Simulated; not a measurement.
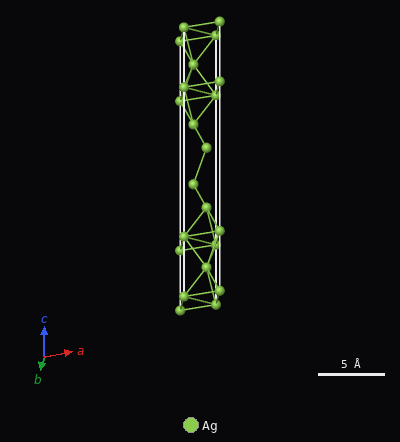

Figure 1. The starting structure (ball-and-stick view of the cell 3 times as large as that of the calculation, set on its symmetry axes, seen at an oblique angle). Near neighbours in the crystal (not all of them lie inside the picture): Ag has 12 Ag at 2.99 Å.

Geometry relaxation, with input and output: Ag

Ag (R-3m, 3 atoms in the cell), computed with DFT, PBE, plane waves, PAW, Ueff = 3 eV on Ag d, no spin polarisation.

The structure derives from a Materials Project entry.

### Input file
```yaml
crystal:
  lattice:
    - [1.496571976, 0.8640462332, 7.324205456]
    - [-1.496571976, 0.8640462332, 7.324205456]
    - [0.0, -1.7280924665, 7.324205456]
  atoms:
    - { symbol: Ag, position: [0.0, 0.0, 0.0] }
    - { symbol: Ag, position: [0.777707367, 0.777707367, 0.777707367] }
    - { symbol: Ag, position: [0.222292633, 0.222292633, 0.222292633] }
basis:
  ecutwfc: 420
kpoints:
  mp_grid: { grid: [6, 6, 6] }
hamiltonian:
  xc: pbe
  hubbard: { sites: [{ species: Ag, l: d, u_eff: 3.0 }], double_counting: fll }
scf:
  occupations: { method: gaussian, width: 0.1 }
output:
  forces: true
  eigenvalues: true
  stress: true
relax:
  adjacent_minimum: "off"
  f_tol: 0.01
  max_steps: 30
  cell: { stress_tol: 0.1, fix: [volume] }
```

Machine: 1 thread of Intel Xeon @ 2.50GHz (Skylake/Cascade Lake), 192 GiB of memory available, shared host.

Launched with:
```bash
dft run input.yaml --threads 1 --pin off --max-ram 2560MiB --backend cpu --events-out ev --progress --plain --runs-dir out
```

### What the program printed
```
The last accepted step is kept in [file] (removed where the run ends without a failure and the disk answers)
basis.fft_grid_basis auto: the FFT boxes are laid along the combinations [[1, 0, -1], [0, 1, -1], [0, 0, 1]] of the cell's own vectors, 2.993, 2.993 and 7.525 Å long. The dense box has 24×24×54 points. Along the cell's own vectors, as sized, it would have 54×54×54, 5.06 times as many. Of the 12 symmetry operations that the crystal satisfies within crystal.symmetry.tolerance (time reversal apart; of a slab, those that keep its plane) the dense box along the cell's own vectors carries 12, and the one as laid loses 8 of those. basis.fft_grid_basis: typed keeps the cell's own vectors: state it where this run's energies or levels are differenced outside the engine with another run's, or held beside a run that keeps those vectors.
Ag: projections on atomic orbitals take those of the free atom [Ar 3d10] 4s2 4p6 4d10 5s1, of charge +0.00 (hamiltonian.pseudopotentials.projection_atoms); the dataset's partial waves leave at most 1.2e-5 of an orbital's norm unspanned inside its sphere
Engine: dft, x86_64-unknown-linux-gnu
Pseudopotentials: kind: paw
Pseudopotential: Ag, paw, valence charge 19, recommended cutoff 420 eV (normal), Ag.paw
Functional definition: PBE
  parameter kappa = 0.804
  parameter beta = 0.06672455060314922
  exchange = pbe_x(kappa = kappa, mu = beta*pi^2/3)
  correlation = pbe_c(beta = beta)
Crystal: 3 atoms, lattice volume = 56.826 Å³
Basis set: ecut = 420 eV, 1099 PW (Γ), FFT grids on a1−a3, a2−a3, a3, exchange–correlation on 48×48×108 points (8 copies of the dense FFT grid, shifted against one another)
Bands: 35, of which v1, the nominal top of the filled ones, is band 29 counted from 1 (28 counted from 0)
Symmetry: 12 space group operations
Space group: R-3m (ITA 166), of the structure as read, at distance tolerance 3.8e-5 Å
k-points: 32 of 216
Non-local potential: Ag, projectors of the file, l = 0: 3, l = 1: 2, l = 2: 2, l = 3: 1
PAW form: soft (Blöchl's): semilocal exchange-correlation on the pseudo side does not see the compensation charge
PAW one-centre angular grid: Ag, 590 points (default); XC on 64 Gauss nodes
Initial density: superposition of atomic densities (chi_scale 0.1, normalization cell)
Initial wavefunctions: pseudopotential atomic-orbital guess
Functional: x = pbe(κ = 0.804, μ = 0.2195149727645171), c = pbe(β = 0.06672455060314922)
iter 1 solved again at ethr=2.54e-3 eV; its pass at ethr=3.10e-3 eV (dr2=1.45e0 eV) is discarded
SCF iter   1: F=—  HF=-22771.448431 eV  |F-HF|=—  |Δ(HF+E_count)|=         —  Δρ=4.74e-2  dr2=1.45e0  ethr=2.54e-3  ⟨swp⟩=1.3  Hψ=5186  notcnv=0
preconditioner: auto → Kerker (q_TF=auto, 2.730 Å⁻¹)  [metal: Δε(μ)=0.044 eV  Ē_g=11.661 eV  σ=0.100 eV  W_gap=0.23  n_scr=24 (ndim 8)  ℏωp=28.3 eV  f_vac=0.000  D(μ)=1.00/eV (n_scr^D=4)]
SCF iter   2: F=—  HF=-22771.104531 eV  |F-HF|=—  |Δ(HF+E_count)|=   3.44e-1  Δρ=1.82e-2  dr2=2.20e-1  ethr=2.54e-3  ⟨swp⟩=2.1  Hψ=1760  notcnv=0
SCF iter   3: F=—  HF=-22771.051425 eV  |F-HF|=—  |Δ(HF+E_count)|=   5.31e-2  Δρ=7.32e-3  dr2=2.51e-2  ethr=3.86e-4  ⟨swp⟩=1.6  Hψ=1586  notcnv=0
SCF iter   4: F=—  HF=-22771.051976 eV  |F-HF|=—  |Δ(HF+E_count)|=   5.51e-4  Δρ=1.50e-3  dr2=7.01e-4  ethr=4.40e-5  ⟨swp⟩=2.7  Hψ=1949  notcnv=0
SCF iter   5: F=—  HF=-22771.052417 eV  |F-HF|=—  |Δ(HF+E_count)|=   4.41e-4  Δρ=3.13e-4  dr2=5.31e-5  ethr=1.23e-6  ⟨swp⟩=2.2  Hψ=1713  notcnv=0
SCF iter   6: F=—  HF=-22771.052417 eV  |F-HF|=—  |Δ(HF+E_count)|=   1.55e-8  Δρ=7.13e-5  dr2=2.88e-6  ethr=9.31e-8  ⟨swp⟩=2.0  Hψ=1599  notcnv=0
SCF iter   7: F=—  HF=-22771.052418 eV  |F-HF|=—  |Δ(HF+E_count)|=   9.67e-7  Δρ=3.59e-5  dr2=5.92e-7  ethr=5.05e-9  ⟨swp⟩=2.0  Hψ=1636  notcnv=0
SCF iter   8: F=-22771.052418 eV  HF=-22771.052418 eV  |F-HF|=1.09e-8  |Δ(HF+E_count)|=   1.06e-7  Δρ=8.13e-6  dr2=2.39e-8  ethr=1.75e-10  ⟨swp⟩=5.5  Hψ=4591  notcnv=0
SCF 1 converged in 8 iterations: F = -22771.052418 eV  dr2 = 2.39e-8
  greatest PAW one-centre occupation: 1.000 electrons in one spin orbital (limit 2), on the Ag atom at site 0 (counted from 0), in its partial waves of l = 0
relax step   1: F+E_penalty+E_count = -22771.05241802 eV  Δ(F+E_penalty+E_count) = +0.000e0 eV  max|allowed force component| = 7.292e-3 eV/Å  Δτ_max = 0.0000 Å  P = -2.286 GPa  Ω = 56.826 Å³  fix = [volume]  reactions: volume -2.286 GPa  (8 SCF iters, dr2 threshold 1.00e-7 eV, accepted)
Basis set: ecut = 420 eV, 1087 PW (Γ), FFT grids on a1−a3, a2−a3, a3, exchange–correlation on 48×48×108 points (8 copies of the dense FFT grid, shifted against one another)
Initial density: handed on by an earlier stage of this run
Initial wavefunctions: those handed on with the density
iter 1 solved again at ethr=3.32e-8 eV; its pass at ethr=3.10e-3 eV (dr2=1.89e-5 eV) is discarded
SCF iter   1: F=—  HF=-22771.054657 eV  |F-HF|=—  |Δ(HF+E_count)|=         —  Δρ=2.83e-4  dr2=2.02e-5  ethr=3.32e-8  ⟨swp⟩=2.8  Hψ=5778  notcnv=0
preconditioner: auto → Resta (q_TF=auto, 2.730 Å⁻¹)  ε∞=6.5  [insulator: Δε(μ)=0.126 eV  Ē_g=12.055 eV  σ=0.100 eV  W_gap=0.56  n_scr=24 (ndim 8)  ℏωp=28.3 eV  f_vac=0.000  D(μ)=0.65/eV (n_scr^D=2)  ε∞_Penn≈6.5]
SCF iter   2: F=—  HF=-22771.054661 eV  |F-HF|=—  |Δ(HF+E_count)|=   4.28e-6  Δρ=1.68e-4  dr2=7.25e-6  ethr=3.32e-8  ⟨swp⟩=1.0  Hψ=1120  notcnv=0
SCF iter   3: F=-22771.054664 eV  HF=-22771.054664 eV  |F-HF|=4.48e-8  |Δ(HF+E_count)|=   3.35e-6  Δρ=2.02e-5  dr2=2.07e-7  ethr=5.26e-10  ⟨swp⟩=2.9  Hψ=4268  notcnv=0
SCF 2 converged in 3 iterations: F = -22771.054664 eV  dr2 = 2.07e-7
  greatest PAW one-centre occupation: 1.000 electrons in one spin orbital (limit 2), on the Ag atom at site 2 (counted from 0), in its partial waves of l = 0
relax step   2: F+E_penalty+E_count = -22771.05466418 eV  Δ(F+E_penalty+E_count) = -2.246e-3 eV  max|allowed force component| = 5.233e-3 eV/Å  Δτ_max = 0.0019 Å  P = -2.269 GPa  Ω = 56.826 Å³  energy of the carried Pulay correction = +1.142e-6 eV  fix = [volume]  reactions: volume -2.269 GPa  (3 SCF iters, dr2 threshold 3.00e-7 eV, accepted)
iter 1 solved again at ethr=1.39e-7 eV; its pass at ethr=3.10e-3 eV (dr2=7.91e-5 eV) is discarded
SCF iter   1: F=—  HF=-22771.054796 eV  |F-HF|=—  |Δ(HF+E_count)|=         —  Δρ=1.41e-4  dr2=1.76e-5  ethr=1.39e-7  ⟨swp⟩=2.3  Hψ=4884  notcnv=0
preconditioner: auto → Resta (q_TF=auto, 2.730 Å⁻¹)  ε∞=6.5  [insulator: Δε(μ)=0.126 eV  Ē_g=12.052 eV  σ=0.100 eV  W_gap=0.58  n_scr=24 (ndim 8)  ℏωp=28.3 eV  f_vac=0.000  D(μ)=0.63/eV (n_scr^D=2)  ε∞_Penn≈6.5]
SCF iter   2: F=—  HF=-22771.054795 eV  |F-HF|=—  |Δ(HF+E_count)|=   1.02e-6  Δρ=8.43e-5  dr2=3.90e-6  ethr=3.08e-8  ⟨swp⟩=1.0  Hψ=1120  notcnv=0
SCF iter   3: F=—  HF=-22771.054795 eV  |F-HF|=—  |Δ(HF+E_count)|=   2.60e-7  Δρ=1.77e-5  dr2=2.03e-7  ethr=6.85e-9  ⟨swp⟩=1.8  Hψ=1512  notcnv=0
SCF iter   4: F=-22771.054795 eV  HF=-22771.054795 eV  |F-HF|=8.54e-9  |Δ(HF+E_count)|=   4.06e-8  Δρ=5.48e-6  dr2=1.91e-8  ethr=1.64e-10  ⟨swp⟩=4.7  Hψ=3870  notcnv=0
SCF 3 converged in 4 iterations: F = -22771.054795 eV  dr2 = 1.91e-8
relax step   3: F+E_penalty+E_count = -22771.05479534 eV  Δ(F+E_penalty+E_count) = -1.312e-4 eV  max|allowed force component| = 8.753e-3 eV/Å  Δτ_max = 0.0028 Å  P = -2.259 GPa  Ω = 56.826 Å³  energy of the carried Pulay correction = +1.533e-6 eV  fix = [volume]  reactions: volume -2.259 GPa  (4 SCF iters, dr2 threshold 9.37e-8 eV, accepted)
Basis set: ecut = 420 eV, 1087 PW (Γ), FFT grids on a1−a3, a2−a3, a3, exchange–correlation on 48×48×100 points (8 copies of the dense FFT grid, shifted against one another)
Initial wavefunctions: pseudopotential atomic-orbital guess (no wavefunctions were taken with the density)
iter 1 solved again at ethr=8.69e-10 eV; its pass at ethr=3.10e-3 eV (dr2=4.95e-7 eV) is discarded
SCF iter   1: F=—  HF=-22771.054780 eV  |F-HF|=—  |Δ(HF+E_count)|=         —  Δρ=3.48e-5  dr2=1.21e-7  ethr=8.69e-10  ⟨swp⟩=4.1  Hψ=7457  notcnv=0
SCF iter   2: F=—  HF=-22771.054779 eV  |F-HF|=—  |Δ(HF+E_count)|=   1.84e-7  Δρ=1.79e-5  dr2=3.09e-8  ethr=2.12e-10  ⟨swp⟩=1.2  Hψ=1254  notcnv=0
SCF iter   3: F=—  HF=-22771.054780 eV  |F-HF|=—  |Δ(HF+E_count)|=   8.10e-8  Δρ=1.86e-6  dr2=1.74e-9  ethr=5.42e-11  ⟨swp⟩=2.7  Hψ=1794  notcnv=0
SCF iter   4: F=—  HF=-22771.054780 eV  |F-HF|=—  |Δ(HF+E_count)|=  3.27e-10  Δρ=5.78e-7  dr2=1.97e-10  ethr=3.05e-12  ⟨swp⟩=2.5  Hψ=1870  notcnv=0
SCF iter   5: F=-22771.054780 eV  HF=-22771.054780 eV  |F-HF|=7.28e-12  |Δ(HF+E_count)|=  7.28e-12  Δρ=1.01e-7  dr2=6.40e-12  ethr=1.00e-12  ⟨swp⟩=4.2  Hψ=3656  notcnv=0
SCF 4 converged in 5 iterations: F = -22771.054780 eV  dr2 = 6.40e-12
relax step   4: F+E_penalty+E_count = -22771.05477952 eV  Δ(F+E_penalty+E_count) = +1.583e-5 eV  max|allowed force component| = 8.743e-3 eV/Å  Δτ_max = 0.0000 Å  P = -2.260 GPa  Ω = 56.826 Å³  fix = [volume]  reactions: volume -2.260 GPa  stress off target by 1.84e-2 GPa on what of the cell is left free  SCF on the basis re-selected at this cell (its energy is not comparable with the rows above)  (5 SCF iters)
```

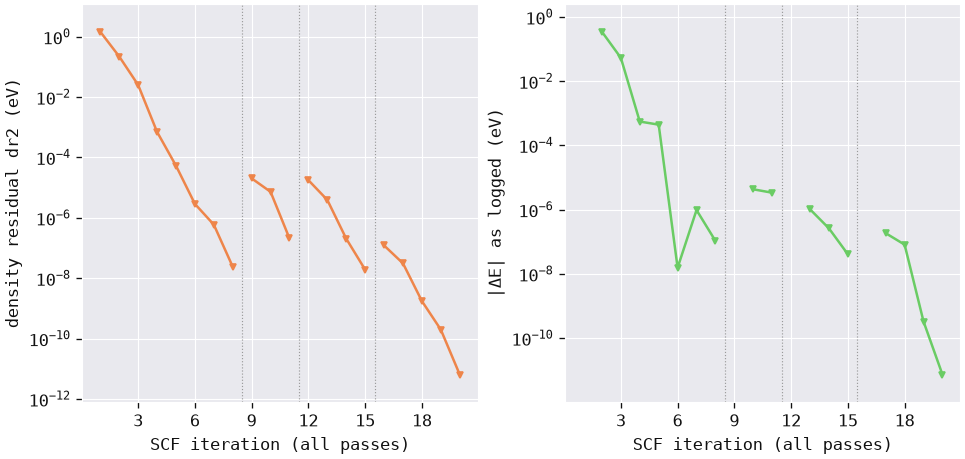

Figure 2. Convergence of the self-consistent field: density residual dr2 and size of the energy change against the SCF iteration. The dotted lines part the SCF passes of the relaxation: geometry steps, rejected trials and re-solves on a re-selected basis. The passes take 8, 3, 4 and 5 iterations.

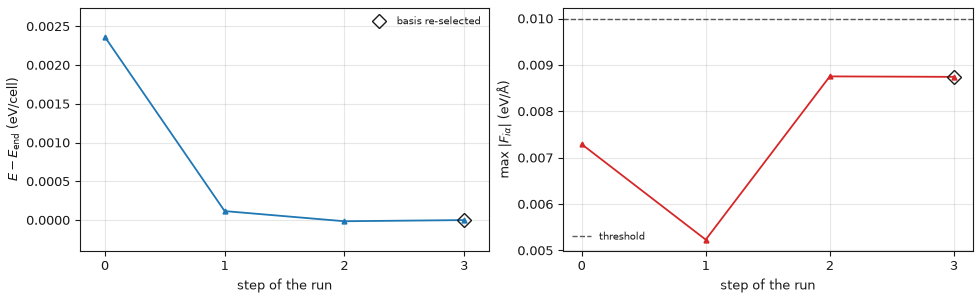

Figure 3. Progress of the relaxation, step by step (the first geometry is step 0 here and step 1 in the log).

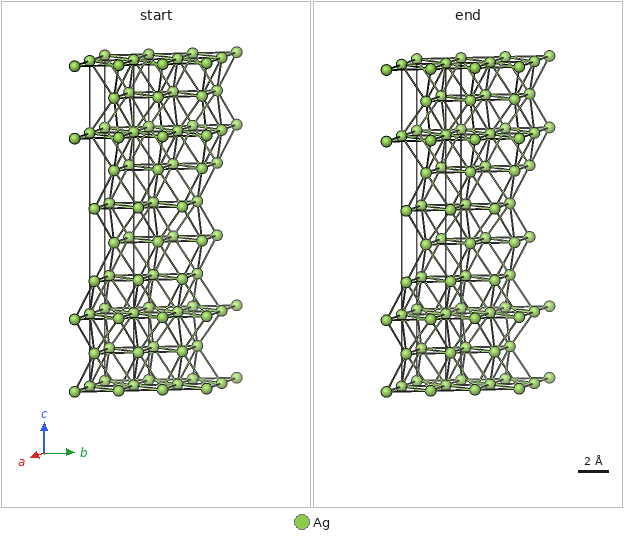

Figure 4. Before (left) and after (right) the relaxation, at one scale (ball-and-stick view of the cell 3 times as large as that of the calculation, set on its symmetry axes, repeated 2 × 3 × 1, seen slightly off an axis). No atom moves by more than 0.005 Å relative to the cell. The drawn cell changes at constant volume: a = b 2.993 → 3.010 Å (+0.6 %), c 21.973 → 21.723 Å (−1.1 %). Among the contacts that change: Ag1–Ag2 2.990 → 2.972 Å, Ag1–Ag1 2.993 → 3.010 Å, Ag2–Ag3 2.994 → 2.978 Å. The space group stays R-3m (No. 166). Over 2 geometry steps the energy falls by 2.4 meV per cell of the calculation. The largest force component goes from 0.0073 to 0.0087 eV/Å. The pressure goes from −2.29 to −2.26 GPa. A last SCF at the same geometry on a re-selected plane-wave basis shifts the energy by +0.0 meV per cell of the calculation. (Atoms are counted from 1 in the order of the input.)

```
basis re-selected at this cell: Δ(F+E_penalty+E_count) = +1.583e-5 eV, ΔP = -0.001 GPa vs the last step (what re-selecting the basis moved, of the pressure what is left beyond the Pulay correction that the steps carried, after the strain that the cell walked since its last selection, with what the two solves' SCF thresholds leave and, on support functions, any second-order correction that the steps lacked; it is no measure of the basis error at this ecutwfc). The dense FFT grid was sized anew with the basis: this SCF ran on 24×24×50 points, the steps before it on 24×24×54, so part of this shift can come from that change (see relax.cell in the input reference). This SCF's stress stands 1.84e-2 GPa from its target on what of the cell is left free (relax.cell.stress_tol is 1.00e-1 GPa) and its largest allowed force component is 8.74e-3 eV/Å (relax.f_tol is 1.00e-2 eV/Å): within both
SCF converged after 5 iterations
Free energy (F): -22771.054780 eV
Harris-Foulkes:  -22771.054780 eV  (|F-HF|=7.28e-12)
Internal energy: -22771.051632 eV  (E = F + TS)
E sigma→0 (E₀):  -22771.053206 eV
Entropy (-TS):   -0.003147 eV (-1.049 meV/atom)
Fermi energy:    14.924956 eV
--- Per-component energies (eV) ---
  E_band       = -848.621250
  E_kinetic    = 1582.500477
  E_local      = -7085.204561  (includes V_loc(G=0)·N_el)
  E_nonlocal   = 242.537595
  E_hartree    = 3198.488637
  E_xc         = -553.050611
  E_vxc        = -702.484871  (∫ρ·V_xc dr)
  E_hubbard    = 0.392858  (on-site DFT+U / exact-exchange correction)
  E_vhub       = -43.817814  (the Hubbard potential's part of the band-sum identity)
  E_paw        = -11708.847021  (= ΣΔE_a)
  E_vpaw       = -1239.130236  (= ΣTr[D̂ρ^β])
  E_aug_tail   = 0.000931  (compensation charges beyond the density's cutoff)
  E_ewald      = -8447.869936
  E_smearing   = -0.003147  (= −TS)
  E_closure    = 0.000000  (closes the sum)
  Σ components = -22771.054780   (vs F -22771.054780, Δ=0.00e0)
--- Forces (eV/Å), atoms counted from 1 ---
  atom   1  Ag     0.00000000     0.00000000     0.00000000
  atom   2  Ag     0.00000000    -0.00000000     0.00874342
  atom   3  Ag     0.00000000     0.00000000    -0.00874342
  max |Σ_I F_I| component: 3.47e-18 eV/Å
--- Stress (GPa, compression-positive) ---
       -2.269274       0.000000       0.000000
       -0.000000      -2.269274      -0.000000
        0.000000      -0.000000      -2.241646
  P = ⅓ Tr σ = -2.2601 GPa (-22.601 kbar)
--- Band table (eV; the first three rows and the last of 32) ---
  k-point 0: bands = ["-76.3709", "-76.3642", "-76.3640", "-39.8955", "-39.8944", "-39.8191", "-39.8191", "-39.8186", "-39.8186", "-39.8083", "-39.8047", "-39.8047", "8.0799", "8.3975", "8.3990", "9.3184", "9.3184", "9.4155", "9.4407", "9.4407", "9.5347", "9.5347", "10.0013", "10.0013", "10.5773", "10.5773", "10.6999", "10.6999", "11.9472", "11.9539", "22.7589", "22.7893", "30.1319", "30.5008", "31.6851"]
  k-point 1: bands = ["-76.3688", "-76.3630", "-76.3623", "-39.8968", "-39.8883", "-39.8383", "-39.8316", "-39.8253", "-39.8252", "-39.8239", "-39.8127", "-39.8083", "8.5988", "8.6772", "8.6959", "9.1120", "9.2069", "9.4219", "9.5369", "9.5480", "9.7174", "9.7499", "9.8771", "9.9676", "9.9844", "10.0873", "10.6177", "10.7095", "12.7506", "13.5755", "22.6300", "23.9341", "26.7595", "27.9435", "29.6503"]
  k-point 2: bands = ["-76.3651", "-76.3611", "-76.3598", "-39.8994", "-39.8946", "-39.8726", "-39.8597", "-39.8452", "-39.8363", "-39.8350", "-39.8242", "-39.8158", "8.3298", "8.4427", "8.5753", "8.7280", "8.8544", "9.3969", "9.5031", "9.9245", "9.9330", "10.2308", "10.3611", "10.4916", "10.5077", "10.7325", "10.7817", "11.7527", "14.3952", "16.1936", "21.0447", "22.5497", "24.0021", "24.9620", "26.6159"]
  k-point 31: bands = ["-76.3684", "-76.3680", "-76.3633", "-39.9232", "-39.8376", "-39.8371", "-39.8235", "-39.8235", "-39.8095", "-39.8095", "-39.8094", "-39.8094", "8.1481", "8.6818", "8.6839", "9.3191", "9.3191", "9.4424", "9.4424", "9.4782", "9.4845", "9.5125", "9.5125", "10.1588", "10.1588", "10.3067", "10.3067", "10.8336", "10.8336", "15.1095", "18.3179", "28.8531", "28.9503", "30.2590", "31.0632"]
Occupation matrices written to [file]
--- Relaxed structure (3 steps of the walk, 3 accepted, 1 SCFs on fresh bases) ---
  F+E_penalty+E_count = -22771.05477952 eV   max|allowed force component| = 8.743e-3 eV/Å   (the final SCF, on the basis selected at the relaxed cell)
  cell:  # Å, volume = 56.8259 Å³
    - [1.5051563975724893, 0.8690024512944865, 7.2408988028328505]
    - [-1.5051563975724893, 0.8690024512944865, 7.2408988028328505]
    - [-2.7790837442032955e-34, -1.7380049026384046, 7.240898802826918]
  atoms:
    - { symbol: Ag, position: [1.227201243159227e-35, -9.176225889510891e-36, -3.0957865420838724e-36] }
    - { symbol: Ag, position: [0.7776674999354883, 0.7776674999354883, 0.7776674999354882] }
    - { symbol: Ag, position: [0.22233250006451197, 0.22233250006451197, 0.22233250006451194] }
```

### Trajectory as extended XYZ (Å, eV, eV/Å), 4 frames, from step=1 to step=4
```
3
Lattice="1.4966 0.8640 7.3242 -1.4966 0.8640 7.3242 0.0000 -1.7281 7.3242" Properties=species:S:1:pos:R:3:forces:R:3 step=1 energy=-22771.05242 pressure_GPa=-2.29
Ag    0.0000    0.0000    0.0000    0.0000   0.0000   0.0000
Ag    0.0000    0.0000   17.0883    0.0000   0.0000   0.0073
Ag    0.0000    0.0000    4.8844    0.0000   0.0000  -0.0073
3
Lattice="1.5030 0.8677 7.2622 -1.5030 0.8677 7.2622 0.0000 -1.7355 7.2622" Properties=species:S:1:pos:R:3:forces:R:3 step=2 energy=-22771.05466 pressure_GPa=-2.27
Ag    0.0000    0.0000    0.0000    0.0000   0.0000   0.0000
Ag    0.0000    0.0000   16.9454    0.0000   0.0000  -0.0052
Ag    0.0000    0.0000    4.8411    0.0000   0.0000   0.0052
3
Lattice="1.5052 0.8690 7.2409 -1.5052 0.8690 7.2409 0.0000 -1.7380 7.2409" Properties=species:S:1:pos:R:3:forces:R:3 step=3 energy=-22771.05480 pressure_GPa=-2.26
Ag    0.0000    0.0000    0.0000    0.0000   0.0000   0.0000
Ag    0.0000    0.0000   16.8930    0.0000   0.0000   0.0088
Ag    0.0000    0.0000    4.8297    0.0000   0.0000  -0.0088
3
Lattice="1.5052 0.8690 7.2409 -1.5052 0.8690 7.2409 0.0000 -1.7380 7.2409" Properties=species:S:1:pos:R:3:forces:R:3 step=4 energy=-22771.05478 pressure_GPa=-2.26
Ag    0.0000    0.0000    0.0000    0.0000   0.0000   0.0000
Ag    0.0000    0.0000   16.8930    0.0000   0.0000   0.0087
Ag    0.0000    0.0000    4.8297    0.0000   0.0000  -0.0087
```

### Summary

| quantity | value |
| --- | --- |
| outcome | converged |
| space group (tolerance 0.01 Å) | R-3m (166) |
| electrons treated | 57 |
| free energy | −22771.0548 eV |
| Fermi energy | 14.925 eV |
| gap on the k-point mesh | none (metallic) |
| pressure | −2.26 GPa |
| final volume | 56.83 Å³ |
| largest force (length of the vector) at the end | 0.009 eV/Å |
| final cell | a = 7.447 Å, b = 7.447 Å, c = 7.447 Å, α = 23.32°, β = 23.32°, γ = 23.32° |
| wall time | 17 s |
| peak memory | 0.48 GiB |

### Notes

Settings chosen away from the usual ones: kpoints.mp_grid.grid set to [6, 6, 6] (from [18, 18, 18]); hamiltonian.hubbard set to {"sites": [{"species": "Ag", "l": "d", "u_eff": 3.0}], "double_counting": "fll"}. These settings are looser than, or depart from, a standard set-up, so the numbers are not reference values for this system.
